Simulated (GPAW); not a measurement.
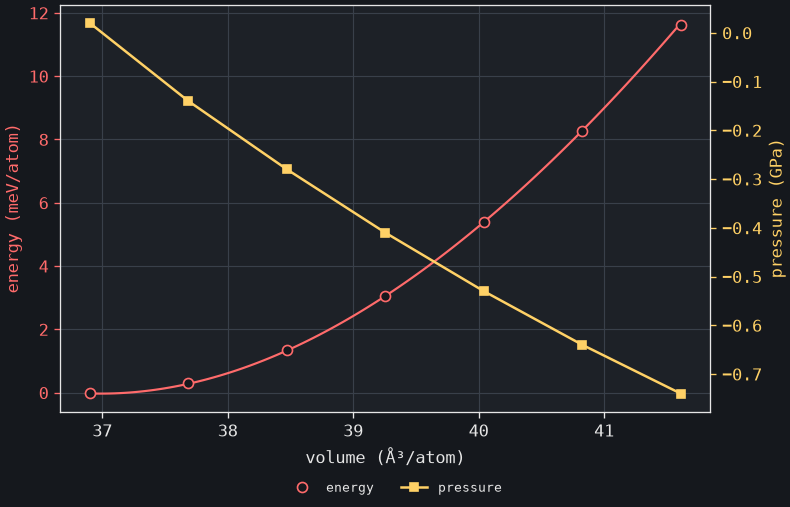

The plot gives the computed energy and pressure against volume for Na, space group Im-3m (No. 229).

Cell as given: a = 3.708 Å, b = 3.708 Å, c = 3.708 Å, α = 109.47°, β = 109.47°, γ = 109.47°; 1 atom.

Calculation (GPAW 26.7.0): PAW DFT in plane waves, on a grid or in atomic orbitals, no spin polarisation; energies at scaled volumes of the given cell, shape and fractions fixed, counted from the fit's minimum, third-order Birch-Murnaghan fit. Level: PBE.

| setting | value |
| --- | --- |
| k mesh | 9×9×9 |
| occupations | Fermi–Dirac |
| smearing width | 0.05 eV |
| potentials | GPAW PAW data sets (gpaw data 1.2.1) |
| wave cutoff | 800 eV |
| program settings | basis pw |

Q: What equilibrium volume and bulk modulus follow from the curve?

A: A third-order Birch–Murnaghan fit gives V0 = 36.99 Å³/atom, B0 = 7.8 GPa and B′ = 3.6.

Q: What does the pressure do across the range?

A: It falls from 0.02 GPa at volume 36.90 Å³/atom to −0.74 GPa at 41.61 Å³/atom.

Note: the fit and the printed pressures don't fully agree, or the minimum lies near the end of the range.

The computed values:

```tsv
volume (Å³/atom)	energy (meV/atom)	pressure (GPa)
36.90	0.00	0.02
37.69	0.31	-0.14
38.47	1.35	-0.28
39.26	3.06	-0.41
40.04	5.39	-0.53
40.83	8.26	-0.64
41.61	11.63	-0.74
```

Cost: the PBE equation of state behind this took 24 s (wall time) on one thread of AMD EPYC 9R45 (Zen 5). The host was shared with other jobs, which can slow a run.
